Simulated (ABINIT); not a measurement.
# A GW run on AgBr (Bromargyrite) in ABINIT, with inputs changed, part 2 of 2

A base run on AgBr (Bromargyrite), then changed inputs.

ABINIT 10.8.3; PBE and many-body steps on it, plane waves. Known limits of the many-body steps: not at the basis limit; d shell near the gap, gap tends to lie low; no spin-orbit coupling; coarse k mesh.

So far. Step 4 (No symmetry in the self-energy): Against G0W0 in ABINIT (4×4×4 mesh, 77 bands, screening to 136.1 eV, Godby-Needs plasmon pole), the gap moves by −0.001 eV. Step 5 (Broadening of the poles): Against G0W0 in ABINIT (4×4×4 mesh, 77 bands, screening to 136.1 eV, Godby-Needs plasmon pole), the gap moves by +0.000 eV.

### Step 6. Fewer bands in the self-energy

Level of this step: G0W0 on PBE, plane waves, norm-conserving pseudopotentials (ABINIT).

run.abi reads:

```
acell 3*1.0 Angstrom
rprim 
  0.000000000000 2.887250000000 2.887250000000
  2.887250000000 0.000000000000 2.887250000000
  2.887250000000 2.887250000000 0.000000000000
ntypat 2
znucl 47 35
natom 2
typat 1 2
xred 
  0.000000000000 0.000000000000 0.000000000000
  0.500000000000 0.500000000000 0.500000000000
pp_dirpath "pseudos"
pseudos "Ag.upf, Br.upf"
ecut 37
ngkpt 4 4 4
nshiftk 1
shiftk 0 0 0
kptopt 1
chksymbreak 0
istwfk *1
occopt 1
irdwfk 1
optdriver 4
nband 33
gwcalctyp 0
ecutsigx 37
symsigma 1
nkptgw 2
kptgw 
  0.5000000000 0.0000000000 0.0000000000
  0.0000000000 0.0000000000 0.0000000000
bdgw 
  12 15
  11 17
ecuteps 5
irdscr 1
ppmodel 1
indata_prefix "in"
outdata_prefix "out"
tmpdata_prefix "tmp"
```

Command:

```sh
$ OMP_NUM_THREADS=1 mpirun -n 8 abinit run.abi > log
```

Log:

```text
.Version 10.8.3 of ABINIT. v10.8.2 released Aug 2026.

 Symmetries : space group Fm -3 m (#225); Bravais cF (face-center cubic)
[... echo of the input left out ...]
== DATASET  1 ==================================================================
-   mpi_nproc: 8, omp_nthreads: 1 (-1 if OMP is not activated)

--- !DatasetInfo
iteration_state: {dtset: 1, }
dimensions: {natom: 2, nkpt: 8, mband: 33, nsppol: 1, nspinor: 1, nspden: 1, mpw: 3512, }
cutoff_energies: {ecut:  37.0, pawecutdg:  -1.0, }
electrons: {nelect:   2.60000000E+01, charge:   0.00000000E+00, occopt:   1.00000000E+00, tsmear:   1.00000000E-02, }

 SIGMA: Calculation of the GW corrections

 Based on a program developped by R.W. Godby, V. Olevano, G. Onida, and L. Reining.
 Incorporated in ABINIT by V. Olevano, G.-M. Rignanese, and M. Torrent.
.Using double precision arithmetic ; gwpc =  8

[... cell and pseudopotentials left out ...]
--------------------------------------------------------------------------------

 ==== K-mesh for the wavefunctions ====
 Number of points in the irreducible wedge :     8
[... list of points left out ...]
 Together with 48 symmetry operations and time-reversal symmetry
 yields    64 points in the full Brillouin Zone.

 ==== Q-mesh for screening function ====
 Number of points in the irreducible wedge :     8
[... list of points left out ...]
 Together with 48 symmetry operations and time-reversal symmetry
 yields    64 points in the full Brillouin Zone.

 vcoul_init : cutoff-mode = AUXILIARY_FUNCTION
 q-points for optical limit:   1
     1)      0.000010    0.000020    0.000030
 setmesh: FFT mesh size selected  =    45x   45x   45
          total number of points  =        91125

 Number of electrons calculated from density =   26.0000; Expected =   26.0000
[...]
number of omega for Sigma on real axis              0
 max omega for Sigma on real axis  [eV]           0.00
 zcut for avoiding poles [eV]                     0.10

 EPSILON^-1 parameters (SCR file):
 dimension of the eps^-1 matrix on file            169
 dimension of the eps^-1 matrix used               169
 number of plane-waves for wavefunctions          3479
 number of bands                                    77
 number of q-points in IBZ                           8
 number of frequencies                               2
 number of real frequencies                          1
 number of imag frequencies                          1

 matrix elements of self-energy operator (all in [eV])

 Perturbative Calculation

--- !SelfEnergy_ee
iteration_state: {dtset: 1, }
kpoint     : [   0.500,    0.000,    0.000, ]
spin       : 1
KS_gap     :    3.789
QP_gap     :    4.341
Delta_QP_KS:    0.552
data: !SigmaeeData |
     Band     E0 <VxcDFT>   SigX SigC(E0)      Z dSigC/dE  Sig(E)    E-E0       E
       12   4.662 -19.756 -24.013   4.209   0.804  -0.244 -19.795  -0.038   4.624
       13   4.662 -19.756 -24.013   4.209   0.804  -0.244 -19.795  -0.038   4.624
       14   8.451  -8.729  -4.696  -3.419   0.836  -0.196  -8.216   0.514   8.965
[...]
--- !SelfEnergy_ee
iteration_state: {dtset: 1, }
kpoint     : [   0.000,    0.000,    0.000, ]
spin       : 1
KS_gap     :    2.544
QP_gap     :    3.536
Delta_QP_KS:    0.992
data: !SigmaeeData |
     Band     E0 <VxcDFT>   SigX SigC(E0)      Z dSigC/dE  Sig(E)    E-E0       E
[...]
16  14.594 -11.297  -6.448  -3.599   0.825  -0.212 -10.266   1.032  15.626
       17  14.594 -11.297  -6.448  -3.599   0.825  -0.212 -10.266   1.032  15.626

== END DATASET(S) ==============================================================
================================================================================

 -outvars: echo values of variables after computation  --------
           etotal      0.0000000000E+00
            nband          33
             nkpt           8
          spgroup         225
 [... the other variables as echoed above ...]

 Calculation completed.
```

It took 4 s on 8 MPI ranks of Arm Neoverse V1, shared host; peak memory 1.3 GiB.

Numbers from this step:

```
G0W0 gap on the points computed              : 1.450 eV
starting gap on the mesh                     : 0.6762 eV
k of the valence top                         : 0.5, 0, 0
k of the conduction bottom                   : 0, 0, 0
Z at the valence top                         : 0.804
Z at the conduction bottom                   : 0.83
least direct G0W0 gap on the computed points : 3.536 eV
```

### Step 7. Scissors in G

Edit run.abi of step 6 so:

```diff
@@ -24,3 +24,3 @@
 optdriver 4
-nband 33
+nband 77
 gwcalctyp 0
@@ -38,2 +38,3 @@
 ppmodel 1
+mbpt_sciss 0.5 eV
 indata_prefix "in"
```

Log:

```text
.Version 10.8.3 of ABINIT. v10.8.2 released Aug 2026.

 Symmetries : space group Fm -3 m (#225); Bravais cF (face-center cubic)
[... echo of the input left out ...]
== DATASET  1 ==================================================================
-   mpi_nproc: 8, omp_nthreads: 1 (-1 if OMP is not activated)

--- !DatasetInfo
iteration_state: {dtset: 1, }
dimensions: {natom: 2, nkpt: 8, mband: 77, nsppol: 1, nspinor: 1, nspden: 1, mpw: 3512, }
cutoff_energies: {ecut:  37.0, pawecutdg:  -1.0, }
electrons: {nelect:   2.60000000E+01, charge:   0.00000000E+00, occopt:   1.00000000E+00, tsmear:   1.00000000E-02, }

 SIGMA: Calculation of the GW corrections

 Based on a program developped by R.W. Godby, V. Olevano, G. Onida, and L. Reining.
 Incorporated in ABINIT by V. Olevano, G.-M. Rignanese, and M. Torrent.
.Using double precision arithmetic ; gwpc =  8

[... cell and pseudopotentials left out ...]
--------------------------------------------------------------------------------

 ==== K-mesh for the wavefunctions ====
 Number of points in the irreducible wedge :     8
[... list of points left out ...]
 Together with 48 symmetry operations and time-reversal symmetry
 yields    64 points in the full Brillouin Zone.

 ==== Q-mesh for screening function ====
 Number of points in the irreducible wedge :     8
[... list of points left out ...]
 Together with 48 symmetry operations and time-reversal symmetry
 yields    64 points in the full Brillouin Zone.

 vcoul_init : cutoff-mode = AUXILIARY_FUNCTION
 q-points for optical limit:   1
     1)      0.000010    0.000020    0.000030
 setmesh: FFT mesh size selected  =    45x   45x   45
          total number of points  =        91125

 Number of electrons calculated from density =   26.0000; Expected =   26.0000
[...]
max omega for Sigma on real axis  [eV]           0.00
 zcut for avoiding poles [eV]                     0.10
 scissor energy [eV]                              0.50

 EPSILON^-1 parameters (SCR file):
 dimension of the eps^-1 matrix on file            169
 dimension of the eps^-1 matrix used               169
 number of plane-waves for wavefunctions          3479
 number of bands                                    77
 number of q-points in IBZ                           8
 number of frequencies                               2
 number of real frequencies                          1
 number of imag frequencies                          1

 matrix elements of self-energy operator (all in [eV])

 Perturbative Calculation

--- !SelfEnergy_ee
iteration_state: {dtset: 1, }
kpoint     : [   0.500,    0.000,    0.000, ]
spin       : 1
KS_gap     :    3.789
QP_gap     :    4.552
Delta_QP_KS:    0.763
data: !SigmaeeData |
     Band     E0 <VxcDFT>   SigX SigC(E0)      Z dSigC/dE  Sig(E)    E-E0       E
       12   4.662 -19.756 -24.013   3.654   0.799  -0.251 -20.238  -0.482   4.180
       13   4.662 -19.756 -24.013   3.654   0.799  -0.251 -20.238  -0.482   4.180
       14   8.451  -8.729  -4.696  -3.796   0.833  -0.201  -8.448   0.281   8.732
[...]
--- !SelfEnergy_ee
iteration_state: {dtset: 1, }
kpoint     : [   0.000,    0.000,    0.000, ]
spin       : 1
KS_gap     :    2.544
QP_gap     :    3.681
Delta_QP_KS:    1.137
data: !SigmaeeData |
     Band     E0 <VxcDFT>   SigX SigC(E0)      Z dSigC/dE  Sig(E)    E-E0       E
[...]
16  14.594 -11.297  -6.448  -4.172   0.819  -0.221 -10.652   0.645  15.239
       17  14.594 -11.297  -6.448  -4.172   0.819  -0.221 -10.652   0.645  15.239

== END DATASET(S) ==============================================================
================================================================================

 -outvars: echo values of variables after computation  --------
           etotal      0.0000000000E+00
            nband          77
             nkpt           8
          spgroup         225
 [... the other variables as echoed above ...]

 Calculation completed.
```

The job ended after 4.9 s (8 MPI ranks; peak memory 1.3 GiB).

Numbers from this step:

```yaml
g0w0_gap_on_the_points_computed: 1.631 eV
starting_gap_on_the_mesh: 0.6762 eV
k_of_the_valence_top: 0.5, 0, 0
k_of_the_conduction_bottom: 0, 0, 0
z_at_the_valence_top: 0.799
z_at_the_conduction_bottom: 0.827
least_direct_g0w0_gap_on_the_computed_points: 3.681 eV
```

### Step 8. Exchange cutoff of one hartree

Edit run.abi of step 7 so:

```diff
@@ -26,3 +26,3 @@
 gwcalctyp 0
-ecutsigx 37
+ecutsigx 1
 symsigma 1
@@ -38,3 +38,2 @@
 ppmodel 1
-mbpt_sciss 0.5 eV
 indata_prefix "in"
```

Log:

```text
.Version 10.8.3 of ABINIT. v10.8.2 released Aug 2026.

 Symmetries : space group Fm -3 m (#225); Bravais cF (face-center cubic)
[... echo of the input left out ...]
== DATASET  1 ==================================================================
-   mpi_nproc: 8, omp_nthreads: 1 (-1 if OMP is not activated)

--- !DatasetInfo
iteration_state: {dtset: 1, }
dimensions: {natom: 2, nkpt: 8, mband: 77, nsppol: 1, nspinor: 1, nspden: 1, mpw: 3512, }
cutoff_energies: {ecut:  37.0, pawecutdg:  -1.0, }
electrons: {nelect:   2.60000000E+01, charge:   0.00000000E+00, occopt:   1.00000000E+00, tsmear:   1.00000000E-02, }

 SIGMA: Calculation of the GW corrections

 Based on a program developped by R.W. Godby, V. Olevano, G. Onida, and L. Reining.
 Incorporated in ABINIT by V. Olevano, G.-M. Rignanese, and M. Torrent.
.Using double precision arithmetic ; gwpc =  8

[... cell and pseudopotentials left out ...]
--------------------------------------------------------------------------------

 ==== K-mesh for the wavefunctions ====
 Number of points in the irreducible wedge :     8
[... list of points left out ...]
 Together with 48 symmetry operations and time-reversal symmetry
 yields    64 points in the full Brillouin Zone.

 ==== Q-mesh for screening function ====
 Number of points in the irreducible wedge :     8
[... list of points left out ...]
 Together with 48 symmetry operations and time-reversal symmetry
 yields    64 points in the full Brillouin Zone.

 vcoul_init : cutoff-mode = AUXILIARY_FUNCTION
 q-points for optical limit:   1
     1)      0.000010    0.000020    0.000030
 setmesh: FFT mesh size selected  =    24x   24x   24
          total number of points  =        13824

 Number of electrons calculated from density =   26.0000; Expected =   26.0000
[...]
number of omega for Sigma on real axis              0
 max omega for Sigma on real axis  [eV]           0.00
 zcut for avoiding poles [eV]                     0.10

 EPSILON^-1 parameters (SCR file):
 dimension of the eps^-1 matrix on file            169
 dimension of the eps^-1 matrix used                15
 number of plane-waves for wavefunctions          3479
 number of bands                                    77
 number of q-points in IBZ                           8
 number of frequencies                               2
 number of real frequencies                          1
 number of imag frequencies                          1

 matrix elements of self-energy operator (all in [eV])

 Perturbative Calculation

--- !SelfEnergy_ee
iteration_state: {dtset: 1, }
kpoint     : [   0.500,    0.000,    0.000, ]
spin       : 1
KS_gap     :    3.789
QP_gap     :   -1.356
Delta_QP_KS:   -5.146
data: !SigmaeeData |
     Band     E0 <VxcDFT>   SigX SigC(E0)      Z dSigC/dE  Sig(E)    E-E0       E
       12   4.662 -19.756 -15.086   3.307   0.825  -0.212 -13.177   6.579  11.241
       13   4.662 -19.756 -15.086   3.307   0.825  -0.212 -13.177   6.579  11.241
       14   8.451  -8.729  -3.289  -3.727   0.837  -0.195  -7.296   1.434   9.885
[...]
--- !SelfEnergy_ee
iteration_state: {dtset: 1, }
kpoint     : [   0.000,    0.000,    0.000, ]
spin       : 1
KS_gap     :    2.544
QP_gap     :    3.234
Delta_QP_KS:    0.690
data: !SigmaeeData |
     Band     E0 <VxcDFT>   SigX SigC(E0)      Z dSigC/dE  Sig(E)    E-E0       E
[...]
16  14.594 -11.297  -3.293  -4.171   0.827  -0.209  -8.128   3.169  17.763
       17  14.594 -11.297  -3.293  -4.171   0.827  -0.209  -8.128   3.169  17.763

== END DATASET(S) ==============================================================
================================================================================

 -outvars: echo values of variables after computation  --------
           etotal      0.0000000000E+00
            nband          77
             nkpt           8
          spgroup         225
 [... the other variables as echoed above ...]

 Calculation completed.
```

Elapsed: 2.8 s, on 8 MPI ranks; peak memory 0.13 GiB.

The run ended normally, though the input holds a fault or crude settings.

The fault put into this input: exchange cutoff of one hartree. It printed a gap of -3.33 eV, an artefact of the input.

### Step 9. Side by side

Times are wall times on 8 MPI ranks of Arm Neoverse V1, shared host, good to a factor of about two. A run's time includes the screening step that it read.

```csv
run,mesh,bands,screening cutoff (eV),DFT gap (eV),gap on the mesh (eV),direct (eV),ε∞ used,time
base,4×4×4,77,136.1,0.676,1.576,3.629,6.73,18 s
no symmetry in the self-energy,4×4×4,77,136.1,0.676,1.575,3.629,6.73,29 s
broadening of the poles,4×4×4,77,136.1,0.676,1.576,3.629,6.73,18 s
fewer bands in the self-energy,4×4×4,33,136.1,0.676,1.450,3.536,6.73,17 s
scissors in G,4×4×4,77,136.1,0.676,1.631,3.681,6.73,18 s
```

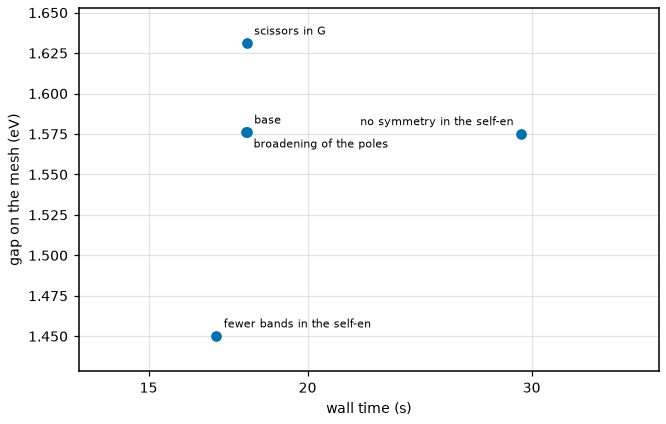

Result against wall time.

### Step 10. Outcome

```yaml
base: 1.576 eV
no_symmetry_in_the_self_energy: 1.575 eV
broadening_of_the_poles: 1.576 eV
fewer_bands_in_the_self_energy: 1.450 eV
scissors_in_g: 1.631 eV
known_limits: not at the basis limit; d shell near the gap, gap tends to lie low; no spin-orbit coupling; coarse k mesh
```

What this shows: No symmetry in the self-energy: −0.001 eV against base (keys changed: symsigma). Broadening of the poles: no change against base (keys changed: zcut). Fewer bands in the self-energy: −0.126 eV against base (keys changed: nband). Scissors in G: +0.055 eV against base (keys changed: mbpt_sciss). Bands and cutoff are finite, so the gap is not at the basis limit. The miss can reach some tenths of an eV and take either sign; the mesh is an error of its own. In the G0W0 runs levels were corrected at 2 k points alone, so a gap called «on the mesh» is the least over those, and an edge elsewhere would be missed. The 4×4×4 mesh is coarse for this cell, which bears on the long-range parts of exchange and screening. A d shell, filled or nearly so, lies near the gap. One-shot GW converges very slowly in bands there, not always from below, and on a semilocal start the gap tends to come out low; starts rich in exact exchange can overshoot instead. The many-body steps are scalar-relativistic: spin-orbit coupling is not in them.

[Paths, hosts, dates, memory and timing lines, banners, echoed tables and standing remarks are left out of the program output.]

[Logs are printed without paths, hosts, clocks, repeated set-up lines and the standing remarks that a program may print on its own settings, such as how far it seeks lower states.]

[Runs of the session that timed out or met a known fault of the program may be left out.]

[Hosts, paths, dates, database ids (printed as entryN), source tags and the programs' standing remarks are cut or masked in the printed files.]

[G0W0 gaps are taken among the corrected bands and points alone; a level outside them can change the order at an edge.]

[Where the unnamed code stands beside ABINIT at settings called matched, ABINIT's density can come from a denser mesh and the files from another edition; pairs whose starting gaps differed by over 0.03 eV were left out, so agreement reads better than it is.]
